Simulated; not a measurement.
**LiFeAs (P4/nmm): electronic structure**

Aim: bands, density of states, charges and moments of LiFeAs (P4/nmm) at its relaxed cell.

Method: DFT PBE, scalar-relativistic, plane waves, PAW.

These runs use a low cutoff (300 eV) and a coarse mesh on purpose, to show what cheap settings give: their numbers aren't properties of the material.

**Measured values to compare with.**

“One-sign order parameter in iron based superconductor”, 2011, arxiv:1110.6922 reports, for a powder of LiFeAs: lattice constant a 3.7701 ± 0.0015 Å; lattice constant c 6.3512 ± 0.0025 Å.

The results are compared with them further down.

## 1. Starting point

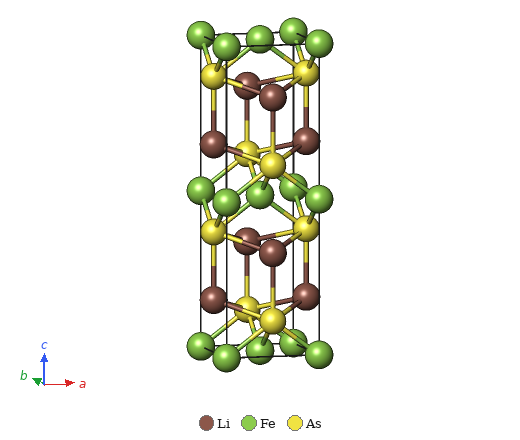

Start, viewed slightly off an axis; lithium brown, iron green, arsenic yellow. Atoms on the faces are drawn again on the opposite ones.

As a file:

```
CELL_PARAMETERS angstrom
3.78123 0.00000 0.00000
0.00000 3.78123 0.00000
0.00000 0.00000 12.35675
ATOMIC_POSITIONS crystal
Li 0.50000 0.00000 0.33209
Li 0.00000 0.50000 0.16791
Fe 0.00000 0.00000 0.00000
Fe 0.50000 0.50000 0.00000
As 0.50000 0.00000 0.11355
As 0.00000 0.50000 0.38645
Li 0.50000 0.00000 0.83209
Li 0.00000 0.50000 0.66791
Fe 0.00000 0.00000 0.50000
Fe 0.50000 0.50000 0.50000
As 0.50000 0.00000 0.61355
As 0.00000 0.50000 0.88645
```

Starting moments: Fe 1.17, -1.17 μB.

## 2. The electronic structure

File input.yaml:

```yaml
crystal:
  lattice:
    - [3.7812257066, 0.0, 0.0]
    - [0.0, 3.7812257066, 0.0]
    - [0.0, 0.0, 12.3567512446]
  atoms:
    - { symbol: Li, position: [0.5, 0.0, 0.3320890759] }
    - { symbol: Li, position: [0.0, 0.5, 0.1679109241] }
    - { symbol: Fe, position: [0.0, 0.0, 0.0], spin: 1.17 }
    - { symbol: Fe, position: [0.5, 0.5, 0.0], spin: -1.17 }
    - { symbol: As, position: [0.5, 0.0, 0.1135542091] }
    - { symbol: As, position: [0.0, 0.5, 0.3864457909] }
    - { symbol: Li, position: [0.5, 0.0, 0.8320890759] }
    - { symbol: Li, position: [0.0, 0.5, 0.6679109241] }
    - { symbol: Fe, position: [0.0, 0.0, 0.5], spin: -1.17 }
    - { symbol: Fe, position: [0.5, 0.5, 0.5], spin: 1.17 }
    - { symbol: As, position: [0.5, 0.0, 0.6135542091] }
    - { symbol: As, position: [0.0, 0.5, 0.8864457909] }
basis:
  ecutwfc: 300
  ecutrho_ratio: 4
kpoints:
  mp_grid: { grid: [6, 6, 2] }
  band_path:
    path:
      - [[0.0, 0.0, 0.0], [0.0, 0.5, 0.0], [0.5, 0.5, 0.0], [0.0, 0.0, 0.0], [0.0, 0.0, 1.0], [0.0, 0.5, 1.0], [0.5, 0.5, 1.0], [0.0, 0.0, 1.0]]
      - [[0.0, 0.5, 0.0], [0.0, 0.5, 1.0]]
      - [[0.5, 0.5, 0.0], [0.5, 0.5, 1.0]]
    npoints: 10
hamiltonian:
  xc: pbe
scf:
  occupations: { method: gaussian, width: 0.05 }
  lower_state_search: "off"
  n_extra_bands: 50
output:
  forces: true
  stress: true
  eigenvalues: true
  populations: true
  dos: { projected: true, de: 0.02, nscf_kmesh: { grid: [9, 9, 3] } }
  bader: false
magnetization:
  spin_polarized: true
checkpoint:
  read: start.run
  write: ck
  compress: false
  write_wavefunctions: false
  write_every: 100000
```

The run starts from a saved state of the same cell, the folder start.run.

The run is started by

```sh
$ dft run input.yaml --threads 1 --pin off --max-ram 2560MiB --backend cpu --events-out ev --progress --plain --runs-dir out
```

The program printed:

```text
Warning: basis.ecutwfc = 300 eV is below the records' recommended 420 eV, and the density's cutoff is lower with it unless basis.ecutrho_ratio is high enough to keep the records' density cutoff: compare with a run at a higher cutoff
Warning: basis.ecutrho_ratio = 4 (ecutrho = 1200 eV) is below the records' recommended 1680 eV
Warning: checkpoint.read: spin seed differs: saved ebdfea520bf2…, current 3feb86516370…; the loaded state replaces the seed-built initial guess (but the starting_ns of a DFT+U solve that opens without the state's occupation matrices), so the run may converge into the producing seed's basin, or, where the symmetry group that follows from this deck's starting moments and starting_ns does not hold the saved magnetisation, lose that magnetisation at its first build. Where atoms have moved since the state was saved, this difference can also decide whether moments are moved with them. A self-consistent run of this deck without the state starts from its starting moments and, under a DFT+U term, its starting_ns
Warning: RAYON_NUM_THREADS=1 ignored (pool sized by the plan → 1); use --threads N
scf.n_extra_bands = 50 over 68 filled bands (N_el = 136.0): the run solves 118 bands
Engine: dft, x86_64-unknown-linux-gnu
Pseudopotentials: kind: paw
Pseudopotential: Li, paw, valence charge 3, recommended cutoff 420 eV (normal), Li.paw
Pseudopotential: Fe, paw, valence charge 16, recommended cutoff 420 eV (normal), Fe.paw
Pseudopotential: As, paw, valence charge 15, recommended cutoff 420 eV (normal), As.paw
Functional definition: PBE
  parameter kappa = 0.804
  parameter beta = 0.06672455060314922
  exchange = pbe_x(kappa = kappa, mu = beta*pi^2/3)
  correlation = pbe_c(beta = beta)
Crystal: 12 atoms, lattice volume = 176.673 Å³
Basis set: ecut = 300 eV, 2107 PW (Γ), exchange–correlation on 48×48×144 points (8 copies of the dense FFT grid, shifted against one another)
Bands: 118, of which v1, the nominal top of the filled ones, is band 68 counted from 1 (67 counted from 0)
Symmetry: 16 space group operations
Space group: P42/nmc (ITA 137), of the structure as read, at distance tolerance 5.6e-5 Å
Magnetic group: BNS 137.516 (UNI 1176), of the structure as read, at distance tolerance 5.6e-5 Å
k-points: 20 of 72
Non-local potential: Li, projectors of the file, l = 0: 3, l = 1: 2, l = 2: 1
Non-local potential: Fe, projectors of the file, l = 0: 3, l = 1: 2, l = 2: 3, l = 3: 1
Non-local potential: As, projectors of the file, l = 0: 2, l = 1: 2, l = 2: 3, l = 3: 1
PAW form: soft (Blöchl's): semilocal exchange-correlation on the pseudo side does not see the compensation charge
PAW one-centre angular grid: Li, 110 points (default); XC on 64 Gauss nodes
PAW one-centre angular grid: Fe, 590 points (default); XC on 64 Gauss nodes
PAW one-centre angular grid: As, 590 points (default); XC on 64 Gauss nodes
Initial density: read from a saved state, or passed on in memory by an earlier SCF of this step, an earlier step, the calling program or the single point that the run made first
Stability of the state it starts from, as read at its close in the collinear treatment: not read negative (Ritz values of 1 − χ₀K, real part plus size of imaginary part, from 0.12 to 0.15, by its mixing steps under the symmetry group of the SCF that read it); its run was given moments
Starting moments: Σ|m| = 4.68 μB on 4 of 12 sites; this step starts from the density that it was given
Initial wavefunctions: pseudopotential atomic-orbital guess
Functional: x = pbe(κ = 0.804, μ = 0.2195149727645171), c = pbe(β = 0.06672455060314922)
the translation (0, 0, 0.5) carries every atom to within crystal.symmetry.tolerance of an atom of its element with the starting moment reversed, but both spin channels are solved: the run starts from a saved state that isn't shown to keep it, or this solve from the single point that its walk made first
iter 1 solved again at ethr=2.68e-8 eV; its pass at ethr=3.10e-3 eV (dr2=3.65e-5 eV) is discarded
SCF iter   1: F=—  HF=-38168.571585 eV  |F-HF|=—  |Δ(HF+E_count)|=         —  Δρ=2.09e-7 (↑1.30e-7 ↓2.09e-7)  dr2=5.59e-11  dr2_m=2.85e-11  M=-0.000 μB ∫|m|=4.828 μB  β_m=0.30  ethr=2.68e-8  ⟨swp⟩=7.2  Hψ=33532  notcnv=0  defer=9
eigensolver tolerance schedule: the retry pair's looser diagonalisation over-reported the residual by 652321.27 of it (diagonalisation noise at an unbounded share of the residual, at the tolerance the schedule requests for it); recorded, not acted on — ethr = c·dr2/N_el stays at c = 1.0e-1
preconditioner: auto → Kerker (q_TF=auto, 2.612 Å⁻¹)  [metal: Δε(μ)=0.004 eV  Ē_g=13.079 eV  σ=0.050 eV  W_gap=0.05  n_scr=58 (ndim 8)  ℏωp=20.9 eV  f_vac=0.026  D(μ)=10.50/eV (n_scr^D=92)]
spin=Collinear: Kerker preconditioning applied to the charge; magnetization (m = ρ↑ − ρ↓) channel mixes plain (no charge-response kernel on spin).
SCF iter   2: F=-38168.571584 eV  HF=-38168.571584 eV  |F-HF|=1.75e-10  |Δ(HF+E_count)|=   1.36e-6  Δρ=2.02e-7 (↑2.02e-7 ↓1.44e-7)  dr2=9.49e-11  dr2_m=2.68e-11  M=-0.000 μB ∫|m|=4.828 μB  ethr=1.00e-12  ⟨swp⟩=9.3  Hψ=18324  notcnv=0
SCF 1 converged in 2 iterations: F = -38168.571584 eV  dr2 = 9.49e-11
NSCF: frozen V_eff on 93 k-points
the translation (0, 0, 0.5) carries every atom to within crystal.symmetry.tolerance of an atom of its element with the starting moment reversed, but both spin channels are solved: the SCF whose density it solves on was not solved under it
NSCF: frozen V_eff on 30 k-points
the translation (0, 0, 0.5) carries every atom to within crystal.symmetry.tolerance of an atom of its element with the starting moment reversed, but both spin channels are solved: the SCF whose density it solves on was not solved under it
SCF converged after 2 iterations
Magnetization: -0.0000 μB (68.0000 up, 68.0000 down)
Absolute magnetization: 4.8326 μB (∫|ρ↑−ρ↓|, with the PAW one-centre terms)
Spin contamination: 1.2706 ħ² per cell (⟨S²⟩ above its minimum at these occupations)
Per-site moments (μB) at R_I (Å): [(-4.31573164823999e-8, 1.1139071572692503), (-4.3157316206991164e-8, 1.1139071572692505), (1.0631304188504478, 0.9711968955323336), (-1.0631537697082691, 0.9711968955323336), (3.2857280656240663e-7, 0.9711968955323336), (3.285728063635699e-7, 0.9711968955323338), (-4.315731641723999e-8, 1.1139071572692505), (-4.315731632632498e-8, 1.1139071572692505), (-1.0631537697082687, 0.9711968955323338), (1.0631304188504471, 0.9711968955323338), (3.28572806707782e-7, 0.9711968955323338), (3.2857280642931023e-7, 0.971196895532334)]
Free energy (F): -38168.571584 eV
Harris-Foulkes:  -38168.571584 eV  (|F-HF|=1.75e-10)
Internal energy: -38168.558464 eV  (E = F + TS)
E sigma→0 (E₀):  -38168.565024 eV
Entropy (-TS):   -0.013120 eV (-1.093 meV/atom)
Fermi energy:    10.675950 eV
--- Per-component energies (eV) ---
  E_band       = -2496.057429
  E_kinetic    = 1925.806386
  E_local      = -23238.040650  (includes V_loc(G=0)·N_el)
  E_nonlocal   = -1896.048301
  E_hartree    = 11051.797332
  E_xc         = -835.986044
  E_vxc        = -986.171784  (∫ρ·V_xc dr)
  E_paw        = -12932.213912  (= ΣΔE_a)
  E_vpaw       = -405.213799  (= ΣTr[D̂ρ^β])
  E_aug_tail   = 0.016079  (compensation charges beyond the density's cutoff)
  E_ewald      = -12243.889354
  E_smearing   = -0.013120  (= −TS)
  E_closure    = -0.000000  (closes the sum)
  Σ components = -38168.571584   (vs F -38168.571584, Δ=0.00e0)
--- Forces (eV/Å), atoms counted from 1 ---
  atom   1  Li     0.00000000     0.00000000     0.00018726
  atom   2  Li     0.00000000     0.00000000    -0.00018726
  atom   3  Fe     0.00000000     0.00000000    -0.00000000
  atom   4  Fe     0.00000000     0.00000000     0.00000000
  atom   5  As     0.00000000     0.00000000     0.00087238
  atom   6  As     0.00000000     0.00000000    -0.00087238
  atom   7  Li     0.00000000     0.00000000     0.00018726
  atom   8  Li     0.00000000     0.00000000    -0.00018726
  atom   9  Fe     0.00000000     0.00000000     0.00000000
  atom  10  Fe     0.00000000     0.00000000     0.00000000
  atom  11  As     0.00000000     0.00000000     0.00087238
  atom  12  As     0.00000000     0.00000000    -0.00087238
  max |Σ_I F_I| component: 5.53e-17 eV/Å
--- Stress (GPa, compression-positive) ---
       -0.011014       0.000000       0.000000
        0.000000      -0.011014       0.000000
        0.000000       0.000000      -0.029189
  P = ⅓ Tr σ = -0.0171 GPa (-0.171 kbar)
--- Band table (eV; the first three rows and the last of 40) ---
  k-point 0 ↑: bands = ["-76.5504", "-76.5503", "-75.3404", "-75.3404", "-42.7120", "-42.7120", "-42.7095", "-42.7095", "-42.4297", "-42.4262", "-41.4598", "-41.4598", "-41.4576", "-41.4576", "-41.3807", "-41.3775", "-35.5033", "-35.5031", "-35.4991", "-35.4988", "-24.7956", "-24.7942", "-24.7935", "-24.7932", "-24.7851", "-24.7841", "-24.7833", "-24.7826", "-24.7757", "-24.7757", "-24.7745", "-24.7745", "-24.7696", "-24.7696", "-24.7677", "-24.7677", "-24.7561", "-24.7552", "-24.7548", "-24.7547", "-1.7948", "-1.6187", "-0.6459", "-0.3170", "5.1806", "6.0108", "6.4266", "6.6692", "7.2201", "7.2201", "7.3356", "7.3356", "8.2101", "8.2155", "8.3861", "8.3861", "8.6162", "8.6162", "9.5047", "9.8161", "9.8359", "10.2673", "10.6729", "10.7048", "10.7048", "10.7856", "10.8542", "10.8542", "10.9192", "11.5960", "11.6105", "12.2394", "12.9021", "12.9021", "13.7230", "13.7230", "13.8487", "15.3521", "15.3733", "15.4313", "15.6396", "15.8328", "16.6062", "16.6824", "16.6887", "16.6887", "18.1977", "18.2311", "18.7406", "18.8946", "18.8946", "19.1548", "19.1548", "19.9975", "20.4355", "20.4355", "21.3788", "21.9243", "21.9243", "22.0635", "22.0635", "22.3414", "23.0228", "23.2420", "23.2804", "23.9221", "23.9781", "23.9781", "24.1625", "25.1735", "25.9382", "25.9822", "25.9822", "26.2343", "26.3622", "27.7645", "27.7645", "27.8861"]
[... 3 lines left out ...]
--- Löwdin populations: 12 sites ---
  site symbol       q [e]    m [muB]
     0     Li      2.4074     0.0000
     1     Li      2.4074     0.0000
     2     Fe     15.7034     1.1085
     3     Fe     15.7034    -1.1086
     4     As     15.5913     0.0000
     5     As     15.5913     0.0000
     6     Li      2.4074     0.0000
     7     Li      2.4074     0.0000
     8     Fe     15.7034    -1.1086
     9     Fe     15.7034     1.1085
    10     As     15.5913     0.0000
    11     As     15.5913     0.0000
  spilling = 0.008761 (of n_electrons = 136.000000)
```

It took 75 s on 1 thread of Intel Xeon 6975P-C (Granite Rapids), shared host; peak memory 1.4 GiB.

In short: volume 14.723 Å³/atom, pressure -0.02 GPa, metallic, moments in the atoms' spheres Fe 1.06, -1.06 μB.

Band energies at the corners of the path (eV from the Fermi level), the three nearest on each side:

```csv
point,filled,empty
Γ ↑,-0.84 -0.41 0.00,0.03 0.03 0.11
X ↑,-0.82 -0.25 -0.25,0.71 0.71 1.58
M ↑,-0.09 -0.06 -0.06,0.93 0.93 1.26
Z ↑,-0.84 -0.41 0.00,0.03 0.03 0.11
R ↑,-0.82 -0.25 -0.25,0.71 0.71 1.58
A ↑,-0.09 -0.06 -0.06,0.93 0.93 1.26
Γ ↓,-0.84 -0.41 0.00,0.03 0.03 0.11
X ↓,-0.82 -0.25 -0.25,0.71 0.71 1.58
M ↓,-0.09 -0.06 -0.06,0.93 0.93 1.26
Z ↓,-0.84 -0.41 0.00,0.03 0.03 0.11
R ↓,-0.82 -0.25 -0.25,0.71 0.71 1.58
A ↓,-0.09 -0.06 -0.06,0.93 0.93 1.26
```

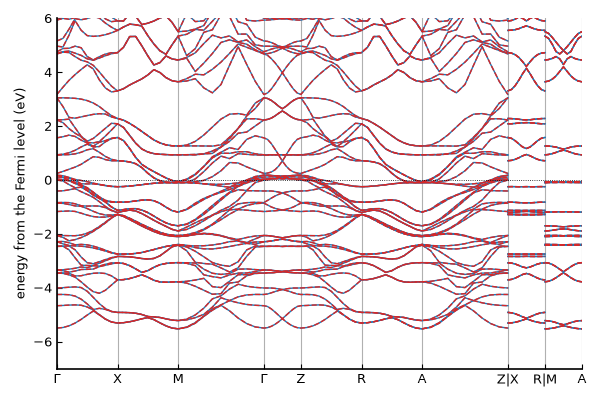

Bands along the path; spin up solid blue, spin down dashed red. Levels are joined in order of energy over 10 intervals a leg, so crossings can look like kinks. Deeper bands lie below the window.

States per cell in windows of 1 eV (zero at the Fermi level), total and by projection:

```csv
from,to,up,down,Fe 3d,As 4p
-7,-6,0.00,0.00,0.00,0.00
-6,-5,1.15,1.15,0.35,1.38
-5,-4,2.84,2.84,1.18,3.20
-4,-3,4.85,4.85,3.61,5.44
-3,-2,3.76,3.76,3.68,3.47
-2,-1,5.10,5.10,8.51,0.89
-1,0,6.11,6.11,10.65,0.98
0,1,2.91,2.91,4.01,1.11
1,2,4.06,4.06,4.89,2.35
2,3,1.22,1.22,0.97,1.22
3,4,0.90,0.90,0.15,0.12
4,5,2.35,2.35,0.34,0.38
5,6,2.68,2.68,0.35,0.38
```

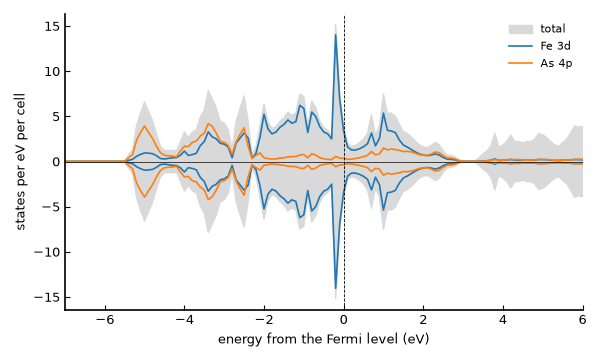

Total and projected density of states, spin up above the axis and spin down below, in bins of 0.1 eV; the range shown is -7 to 6 eV.

The projection uses the shells of the potentials' files: it has no valence p orbitals on Li, Fe, so such weight is missing from the shares.

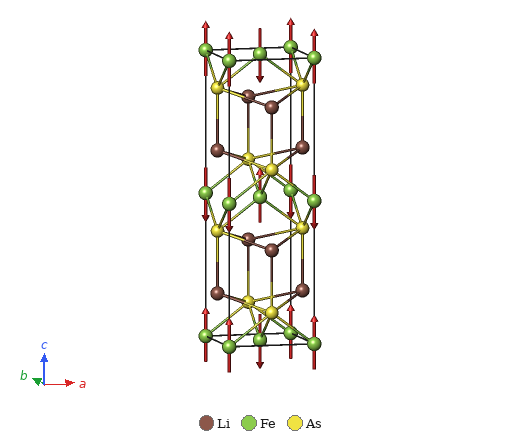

Spin moments on the atoms; the longest arrow is 1.06 μB, and the direction is arbitrary without spin–orbit coupling.

## 3. Outcome

| quantity | value |
| --- | --- |
| pressure | -0.02 GPa |
| gap | none (metal) |
| states at the Fermi level | about 9 per eV per cell |
| spin moments in spheres | Fe 1.06, -1.06 μB |

**Reading.** Only this one magnetic order is considered here. There is no gap at this level of theory; the largest share of the states at the Fermi level is Fe 3d (92 % of the projected weight). A measured lattice constant a of LiFeAs is 3.7701 Å (powder; “One-sign order parameter in iron based superconductor”, 2011, arxiv:1110.6922); the calculated 3.781 Å misses it by +0.3 %. 3 values of this kind are on record (3.768 to 3.77657 Å); this one was drawn at random among those near their median, those with a stated uncertainty first. The calculation is for 0 K without zero-point motion. Against the measured lattice constant c of LiFeAs, 6.3512 Å (powder; “One-sign order parameter in iron based superconductor”, 2011, arxiv:1110.6922), the calculated 6.178 Å is off by -2.7 %. 4 values of this kind are on record (6.339 to 6.35679 Å); this one was drawn at random among those near their median, those with a stated uncertainty first.

These runs use a low cutoff (300 eV) and a coarse mesh on purpose, to show what cheap settings give: their numbers aren't properties of the material.
